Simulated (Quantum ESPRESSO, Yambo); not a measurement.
# GaAs (F-43m): Bethe-Salpeter spectra with Yambo, part 3 of 3

Wanted: excitons and ε₂ of GaAs (F-43m), with cost.

Quantum ESPRESSO 7.5 and Yambo 5.3.0; PBE and many-body steps on it, plane waves. Known limits of the many-body steps: not at the basis limit; mesh may overstate the screening; screening runs away on this mesh; no spin-orbit coupling; coarse k mesh; bindings not settled in the k mesh.

So far. Step 10 (Finite momentum (q 3)): The lowest state lies at 1.608 eV.

## 11. RPA with local fields (no direct term)

Level of this step: Bethe-Salpeter equation on PBE with a scissors shift, plane waves, norm-conserving pseudopotentials (Yambo).

The input, bse9.in:

```
optics
bss
bse
em1s
dipoles
rim_cut
RandQpts= 1000000
RandGvec= 1 RL
Chimod= "HARTREE"
BSKmod= "HARTREE"
BSEmod= "resonant"
BSSmod= "h"
BSENGexx= 30 Ry
BSENGBlk= 6 Ry
% BSEQptR
 1 | 1 |
%
% BSEBands
 20 | 26 |
%
% BEnRange
 0 | 6 | eV
%
% BDmRange
 0.1 | 0.1 | eV
%
BEnSteps= 121
% BLongDir
 1 | 0 | 0 |
%
% BndsRnXs
 1 | 109 |
%
NGsBlkXs= 6 Ry
% LongDrXs
 1 | 1 | 1 |
%
% KfnQP_E
 0.623 | 1.0 | 1.0 |
%
BSHayTrs= -0.02
```

The run is started by

```sh
> OMP_NUM_THREADS=1 mpirun -n 4 yambo -F bse9.in -J bse9,bse3_W -C bse9 > bse9.log
```

Log:

```text
 Yambo, version 5.3.0

 [02] CORE Variables Setup
 =========================

  [... cell, symmetries and grids as in the set-up ...]

  [02.05] Energies & Occupations
  ==============================

  [X] === General ===
  [X] Electronic Temperature                        :  0.000000  0.000000 [eV K]
  [X] Bosonic    Temperature                        :  0.000000  0.000000 [eV K]
  [X] Finite Temperature mode                       : no
  [X] El. density                                   :  0.97390E+24 [cm-3]
[...]
[BSE] Exchange components :   893

   [08.01.06] Main kernel loop
   ===========================

  [08.02] BSE solver(s) @q1
  =========================

  [08.03] Haydock Solver in the optics basis @q1 using the hermitian scheme
  =========================================================================

  Accuracy (requested)      : -0.020000 [o/o]

  [WARNING] [EPS_extend] Possible inaccuracy in the EPS prolungation

  [WARNING] [EPS_extend] Possible inaccuracy in the EPS prolungation

  [WARNING] [EPS_extend] Possible inaccuracy in the EPS prolungation

  [WARNING] [EPS_extend] Possible inaccuracy in the EPS prolungation
  Iterations                :   42

 [11] Game Over & Game summary
```

This step gave:

```yaml
transitions_in_the_window: 768
direct_gap_of_the_transition_levels: 1.141 eV
```

The ε₂ has structure finer than the step of the table below, so its rows give means over 0.25 eV, whole bins alone (the curve runs from 0 to 6 eV). Peaks (eV: height): BSE 1.150: 295, 2.800: 155, 4.950: 74.6; no electron-hole interaction 1.150: 300, 2.750: 154, 4.850: 72.5.

Field along x; broadening 0.1 eV; transition window only. Limits: finite bands, cutoff and mesh; screening runs away on this mesh; no spin-orbit coupling; coarse k mesh. Table of ε₂ by photon energy; means over each step:

```tsv
photon energy (eV)	BSE	no electron-hole interaction
0.25	3.95	4.18
0.50	7.35	7.90
0.75	19.0	21.2
1.00	110	129
1.25	172	159
1.50	28.4	25.9
1.75	10.3	10.1
2.00	6.86	7.09
2.25	7.83	8.90
2.50	19.1	26.9
2.75	101	109
3.00	46.9	29.9
3.25	9.81	8.09
3.50	4.85	4.66
3.75	3.81	4.28
4.00	4.97	7.12
4.25	15.3	26.8
4.50	26.4	38.2
4.75	36.6	51.1
5.00	54.9	38.0
5.25	12.6	8.63
5.50	9.52	8.93
5.75	9.73	12.5
```

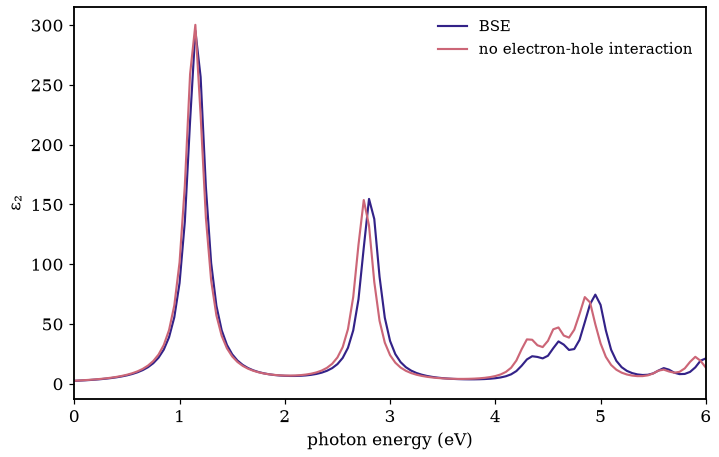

ε₂ against photon energy.

## 12. Bands beyond the database

The input, bse10.in:

```
optics
bss
bse
em1s
dipoles
rim_cut
RandQpts= 1000000
RandGvec= 1 RL
Chimod= "HARTREE"
BSKmod= "SEX"
BSEmod= "resonant"
BSSmod= "d"
BSENGexx= 30 Ry
BSENGBlk= 6 Ry
% BSEQptR
 1 | 1 |
%
% BSEBands
 22 | 230 |
%
% BEnRange
 0 | 4 | eV
%
% BDmRange
 0.1 | 0.1 | eV
%
BEnSteps= 81
% BLongDir
 1 | 0 | 0 |
%
% BndsRnXs
 1 | 109 |
%
NGsBlkXs= 6 Ry
% LongDrXs
 1 | 1 | 1 |
%
% KfnQP_E
 0.623 | 1.0 | 1.0 |
%
WRbsWF
```

The run is started by

```sh
> OMP_NUM_THREADS=1 mpirun -n 4 yambo -F bse10.in -J bse10,bse3_W -C bse10 > bse10.log
```

Log:

```text
 Yambo, version 5.3.0

 [02] CORE Variables Setup
 =========================

  [... cell, symmetries and grids as in the set-up ...]

  [02.05] Energies & Occupations
  ==============================

  [X] === General ===
  [X] Electronic Temperature                        :  0.000000  0.000000 [eV K]
  [X] Bosonic    Temperature                        :  0.000000  0.000000 [eV K]
  [X] Finite Temperature mode                       : no
  [X] El. density                                   :  0.97390E+24 [cm-3]
  [X] Fermi Level                                   :  9.827511 [eV]

  [X] === Gaps and Widths ===
  [X] Conduction Band Min                           :  0.518057 [eV]
  [X] Valence Band Max                              :  0.000000 [eV]
  [X] Filled Bands                                  :  22
  [X] Empty Bands                                   :   23  210
  [X] Direct Gap                                    :  0.518057 [eV]
  [X] Direct Gap localized at k                     :  1
  [X] Indirect Gap                                  :  0.518057 [eV]
  [X] Indirect Gap between kpts                     :  1  1
  [X] Last valence band width                       :  3.339194 [eV]
  [X] 1st conduction band width                     :  4.106600 [eV]

 [03] Transferred momenta grid and indexing
 ==========================================

 IBZ Q-points                                      :   8
 BZ  Q-points                                      :   64

 K/Q-points units:
 rlu = crystal or reduced units; cc = cartesian coordinates; iku = interal k-units

 Q [1]          [rlu]:  0.000000  0.000000  0.000000
 Q [2]          [rlu]: -0.91587E-18 -0.91587E-18  0.25000
 Q [3]          [rlu]:  0.18317E-17  0.18317E-17 -0.50000
[...]
[K+QP] Conduction Band Min                        :  1.141057 [eV]
  [K+QP] Valence Band Max                           :  0.000000 [eV]
  [K+QP] Filled Bands                               :  22
  [K+QP] Empty Bands                                :   23  210
  [K+QP] Direct Gap                                 :  1.141057 [eV]
  [K+QP] Direct Gap localized at k                  :  1
  [K+QP] Indirect Gap                               :  1.141057 [eV]
  [K+QP] Indirect Gap between kpts                  :  1  1
  [K+QP] Last valence band width                    :  3.339194 [eV]
  [K+QP] 1st conduction band width                  :  4.106600 [eV]

  [coarse-grid] Minimum Bare Gap        [ev]:  0.518057
  [coarse-grid] Minimum Gap Correction  [ev]:  0.623000

  Eqp @ K [1]
  -184.7577 -143.6748 -128.1396 -128.1396 -128.1396  -94.3994  -94.3994  -94.3994
  -35.15048 -35.15048 -35.15048 -35.14141 -35.14141 -14.79439 -14.79439 -14.79439
   -14.717      -14.717      -12.726     -0.49097E-09 -0.12271E-09   0.0000       1.1411       4.3597
[...]
Eqp @ K [2]
[...]
Eqp @ K [3]
[...]
Eqp @ K [4]
[...]
Eqp @ K [5]
[...]
[... 2 further k-points ...]
  Eqp @ K [8]
[...]
18.45157  18.96787  20.35794  21.62289  22.09832  23.64552  25.23733  25.52402
   26.98333  27.07686  27.55805  27.83277  27.98374  29.00310  35.15183  35.45955

 [06] Dipoles
 ============

  [06.01] Setup: observables and procedures
  =========================================

  [WARNING] [r,Vnl^pseudo] included in position and velocity dipoles.

  [WARNING] In case H contains other non local terms, these are neglected

 [07] Static Dielectric Matrix
 =============================

 [RD./bse3_W//ndb.em1s_fragment_2]-----------------------------------------------
  X energy range                                   :  0.000000  0.000000 eV
  X damping range                                  :  0.001000  0.001000 eV

[ERROR] STOP signal received while in[08.01.03] Loading Dipoles @q1
[ERROR] [DIP] Header not correct or missing while reading dipoles
```

The run stopped with an error.

The program's words: [ERROR] STOP signal received while in[08.01.03] Loading Dipoles @q1 [ERROR] [DIP] Header not correct or missing while reading dipoles

The fault put into this input: bands beyond the database.

## 13. Empty states on the mesh, 6×6×6 mesh, 69 bands

This step: Quantum ESPRESSO 7.5; DFT, PBE, plane waves, norm-conserving pseudopotentials.

The input, pw.in:

```
&control
  calculation = 'nscf'
  prefix = 'x'
  outdir = 'o'
  pseudo_dir = 'pseudo'
/
&system
  ibrav = 0
  nat = 2
  ntyp = 2
  ecutwfc = 104.0
  nbnd = 69
  force_symmorphic = .true.
/
&electrons
  conv_thr = 1e-9
  electron_maxstep = 80
  diago_full_acc = .true.
  diago_thr_init = 5e-6
/
ATOMIC_SPECIES
  Ga 69.723 Ga.upf
  As 74.922 As.upf
CELL_PARAMETERS angstrom
  0.0000000000 2.8268500000 2.8268500000
  2.8268500000 0.0000000000 2.8268500000
  2.8268500000 2.8268500000 0.0000000000
ATOMIC_POSITIONS crystal
  Ga 0.0000000000 0.0000000000 0.0000000000
  As 0.2500000000 0.2500000000 0.2500000000
K_POINTS automatic
  6 6 6 0 0 0
```

The run is started by

```sh
> OMP_NUM_THREADS=1 mpirun -n 4 pw.x -nk 4 -in pw.in > pw.out
```

Log:

```text
[banner, memory and clock lines left out]
Program PWSCF v.7.5 starts

     Atomic positions and unit cell read from directory:
     o/x.save/

     Message from routine setup:
     using ibrav=0 with symmetry is DISCOURAGED, use correct ibrav instead

     G-vector sticks info

     bravais-lattice index     =            0
     lattice parameter (alat)  =       7.5547  a.u.
     unit-cell volume          =     304.8842 (a.u.)^3
     number of atoms/cell      =            2
     number of atomic types    =            2
     number of electrons       =        44.00
[...]
55.8571  56.1714  57.1788  57.3932  57.3932

          k = 0.2357 0.2357-0.2357 (  5450 PWs)   bands (ev):

  -174.9302-133.8473-118.3121-118.3121-118.3121 -84.5717 -84.5717 -84.5717
[...]
44.4469  44.4469  45.0592  46.1285  49.4405  49.7542  49.7542  50.8012
    50.8012  51.9993  51.9993  52.6350  53.5069  57.5334  57.5334  58.8145
    59.9152  59.9152  61.9919  61.9919  62.3366

          k =-0.3536-0.3536 0.3536 (  5444 PWs)   bands (ev):

     [... further k-points ...]

     highest occupied, lowest unoccupied level (ev):     9.8275   10.3456

     XML data file, pseudopotentials, collected wavefunctions
```

Wall time 12 s (4 MPI ranks); peak memory 0.35 GiB; 48 s of CPU time.

This step gave:

```yaml
gap: 0.5181 eV
k_of_the_valence_top: 0, 0, 0
k_of_the_conduction_bottom: 0, 0, 0
least_direct_gap: 0.5181 eV
k_points_computed: 16
lowest_point_of_the_top_converged_band_above_the_valence_top: 46.36 eV
```

On this mesh the gap is 0.518 eV.

## 14. Conversion and set-up

This step: Yambo 5.3.0; conversion and set-up on PBE, plane waves, norm-conserving pseudopotentials.

The run is started by

```sh
> (cd o/x.save; p2y > p2y.log; mv SAVE ../..); yambo > setup.log
```

Log:

```text
 Yambo, version 5.3.0

 [02] CORE Variables Setup
 =========================

  [02.01] Unit cells
  ==================

  Cell kind             :  FCC
  Atoms in the cell     :  Ga  As
  number of Ga atoms    :  1
  number of As atoms    :  1

  List of atomic masses
  Mass of Ga    :  69.72300
  Mass of As    :  74.92200

  List of atomic coordinates    : [cc]
  Ga1       :  0.000000  0.000000  0.000000  order 1
  As1       :  2.670986  2.670986  2.670986  order 2

  Alat factors          :  5.341972  5.341972  5.341972 [a.u.]
  Direct lattice volume :  304.8842 [a.u.]
[...]
Q [ 1]         [rlu]:  0.000000  0.000000  0.000000
 Q [ 2]         [rlu]: -0.33824E-17 -0.33824E-17  0.16667
 Q [ 3]         [rlu]: -0.67648E-17 -0.67648E-17  0.33333
[...]
Q [ 8]         [rlu]:  0.18317E-17  0.16667     -0.33333
 Q [ 9]         [rlu]:  0.67648E-17  0.16667     -0.16667
 Q [10]         [rlu]: -0.34821E-17  0.33333      0.33333
     [... 4 further rows ...]
 Q [15]         [rlu]:  0.166667  0.333333 -0.333333
 Q [16]         [rlu]:  0.166667 -0.500000 -0.333333

  [03.01] X indexes
  =================

   [03.01.01] Sigma indexes
   ========================

 [06] Game Over & Game summary
```

## 15. k mesh (6×6×6)

This step: Bethe-Salpeter equation on PBE with a scissors shift, plane waves, norm-conserving pseudopotentials.

bse12.in, as its differences from bse10.in of step 12:

```diff
@@ -13,3 +13,3 @@
 BSENGexx= 30 Ry
-BSENGBlk= 6 Ry
+BSENGBlk= 4 Ry
 % BSEQptR
@@ -18,3 +18,3 @@
 % BSEBands
- 22 | 230 |
+ 20 | 26 |
 %
@@ -31,5 +31,5 @@
 % BndsRnXs
- 1 | 109 |
+ 1 | 69 |
 %
-NGsBlkXs= 6 Ry
+NGsBlkXs= 4 Ry
 % LongDrXs
```

The run is started by

```sh
> OMP_NUM_THREADS=1 mpirun -n 4 yambo -F bse12.in -J bse12 -C bse12 > bse12.log
```

Log:

```text
 Yambo, version 5.3.0

 [02] CORE Variables Setup
 =========================

  [... cell, symmetries and grids as in the set-up ...]

  [02.05] Energies & Occupations
  ==============================

  [X] === General ===
  [X] Electronic Temperature                        :  0.000000  0.000000 [eV K]
  [X] Bosonic    Temperature                        :  0.000000  0.000000 [eV K]
  [X] Finite Temperature mode                       : no
  [X] El. density                                   :  0.97390E+24 [cm-3]
[...]
[08.01.04] Independent Particles properties @q1
   ===============================================

   ==========================================================

   [BSE] Exchange components :   893
   [BSE] Correlation components :   59  259

    [08.01.05.01] Screened interaction header I/O
    =============================================

    [08.01.05.02] Main kernel loop
    ==============================

    [08.01.05.03] Wave-Function Phases
    ==================================

    [BSE] WF phases found       :  64.99256 [o/o]

   [08.01.06] BSE solver(s) @q1
   ============================

   [08.01.07] Diago Solver @q1
   ===========================

 [11] Game Over & Game summary
```

This step gave:

```yaml
transitions_in_the_window: 2592
direct_gap_of_the_transition_levels: 1.141 eV
lowest_state: 1.110 eV
first_strong_exciton_over_a_fiftieth_of_the_strongest_listed: 1.110 eV
binding_of_the_lowest_state_below_the_direct_gap: 0.03138 eV
coulomb_term_of_one_mesh_cell: 0.04197 eV
```

The binding is 0.75 times the screened Coulomb term of one mesh cell (0.04 eV), so it is not shown settled.

The lowest state lies at 1.110 eV, 0.031 eV under the direct gap.

The ε₂ has structure finer than the step of the table below, so its rows give means over 0.25 eV, whole bins alone (the curve runs from 0 to 4 eV). Peaks (eV: height): BSE 1.100: 96.7, 2.600: 72.1, 3.700: 21.0; no electron-hole interaction 1.150: 89.2, 2.750: 59.5, 3.750: 16.2.

Field along x; broadening 0.1 eV; transition window only. Limits: finite bands, cutoff and mesh; mesh may overstate the screening; no spin-orbit coupling; exciton not shown settled in the k mesh. Table of ε₂ by photon energy; means over each step:

```tsv
photon energy (eV)	BSE	no electron-hole interaction
0.25	1.58	1.35
0.50	2.97	2.48
0.75	8.30	6.46
1.00	51.0	38.4
1.25	42.1	47.3
1.50	7.63	8.04
1.75	3.90	3.51
2.00	4.11	3.04
2.25	9.30	4.95
2.50	48.4	21.1
2.75	38.5	48.9
3.00	8.08	12.8
3.25	4.37	4.43
3.50	8.04	5.25
3.75	15.6	12.5
```

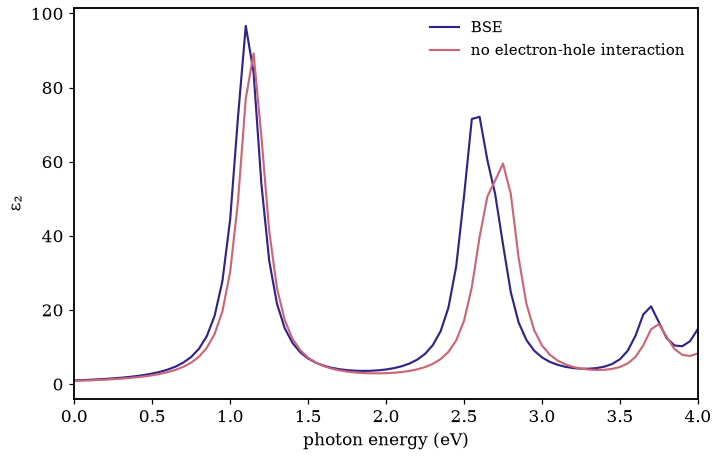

ε₂ against photon energy.

## 16. The runs together

```tsv
run	mesh	transitions	broadening (eV)	direct gap (eV)	lowest state (eV)	binding (eV)	mesh cell's term (eV)	tallest peak (eV)	height
excitons	4×4×4	768	0.1	1.141	1.130	0.011	0.024	1.15	322
levels from G0W0	4×4×4	768	0.1	1.142	1.131	0.011	0.024	1.15	323
triplet (no exchange term)	4×4×4	768	0.1	1.141	1.105	0.036	0.024	-	-
beyond Tamm-Dancoff	4×4×4	768	0.1	1.141	1.129	0.012	0.024	1.15	310
finite momentum (q 2)	4×4×4	768	0.1	-	1.805	-	-	-	-
finite momentum (q 3)	4×4×4	768	0.1	-	1.608	-	-	3.45	0.470
RPA with local fields (no direct term)	4×4×4	768	0.1	1.141	-	-	-	1.15	295
k mesh (6×6×6)	6×6×6	2592	0.1	1.141	1.110	0.031	0.042	1.10	96.7
```

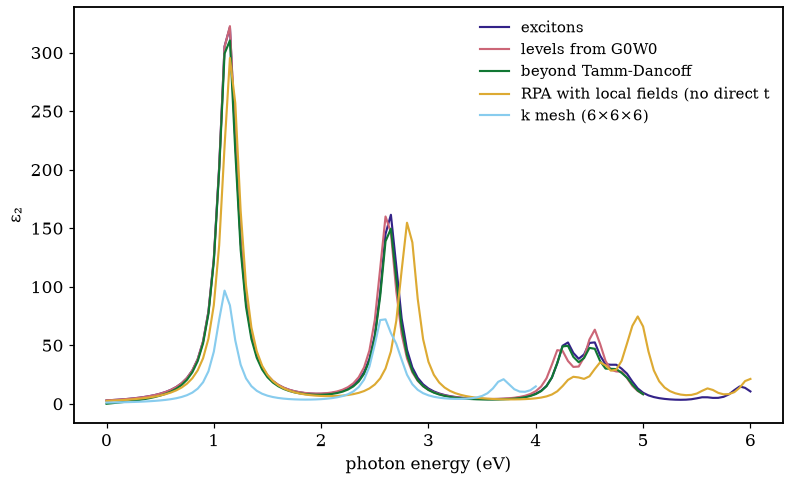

The spectra of the runs.

## 17. Results

| Property | Result |
| --- | --- |
| excitons | lowest state 1.130 eV (not settled in the k mesh) |
| levels from G0W0 | lowest state 1.131 eV (not settled in the k mesh) |
| triplet (no exchange term) | lowest state 1.105 eV (not settled in the k mesh) |
| beyond Tamm-Dancoff | lowest state 1.129 eV (not settled in the k mesh) |
| finite momentum (q 2) | lowest state 1.805 eV (not settled in the k mesh) |
| finite momentum (q 3) | lowest state 1.608 eV (not settled in the k mesh) |
| RPA with local fields (no direct term) | tallest peak 1.1 eV |
| k mesh (6×6×6) | lowest state 1.110 eV (not settled in the k mesh) |

In words: On the 4×4×4 mesh the lowest exciton lies at 1.130 eV, 0.011 eV below the direct gap; one cell of the mesh carries a screened Coulomb term of 0.02 eV, so this binding is not shown settled. Levels from G0W0, against «excitons (4×4×4)»: the lowest state stays within 0.01 eV (keys changed: BEnRange, BEnSteps and KfnQP_E). Triplet (no exchange term), against «excitons (4×4×4)»: the lowest state moves by −0.025 eV (keys changed: BSENGexx, BEnRange and BEnSteps). Triplets are dark. Beyond Tamm-Dancoff, against «excitons (4×4×4)»: the lowest state stays within 0.01 eV (keys changed: BSEmod, BEnRange and BEnSteps). Finite momentum (q 2), against «excitons (4×4×4)»: the lowest state moves by +0.675 eV (keys changed: BSEQptR, BEnRange and BEnSteps). Finite momentum (q 3), against «excitons (4×4×4)»: the lowest state moves by +0.477 eV (keys changed: BSEQptR, BEnRange and BEnSteps). RPA with local fields (no direct term), against «excitons (4×4×4)»: the tallest peak stays (keys changed: BSKmod, BSSmod and BSHayTrs). k mesh (6×6×6), against «excitons (4×4×4)»: the lowest state moves by −0.021 eV (keys changed: BndsRnXs, NGsBlkXs, BSENGBlk, BEnRange, BEnSteps and the mesh). A rigid shift treats all transitions alike. In the G0W0 table the openings from the upper filled bands to the empty bands at the same k run from +0.34 to +1.01 eV (median +0.66), where the shift is +0.62 eV, so peaks stand off by such differences. Lines within a few meV of each other can be one level split by numerical noise, or distinct levels. Screening is static and electronic alone, and only transitions inside the band window count. The 4×4×4 mesh is coarse for this cell, which bears on the long-range parts of exchange and screening. On this mesh the RPA ε∞ passes 90, more than nearly any semiconductor shows; a coarse mesh does this where one point with a narrow direct gap carries much weight. The screening is then too strong, and the G0W0 gap should not be taken as the material's. The many-body steps are scalar-relativistic: spin-orbit coupling is not in them.

[Paths, hosts, dates, memory and timing lines, banners, echoed tables and standing remarks are left out of the program output.]

[Logs are printed without paths, hosts, clocks, repeated set-up lines and the standing remarks that a program may print on its own settings, such as how far it seeks lower states.]

[Runs of the session that timed out or met a known fault of the program may be left out.]

[Hosts, paths, dates, database ids (printed as entryN), source tags and the programs' standing remarks are cut or masked in the printed files.]
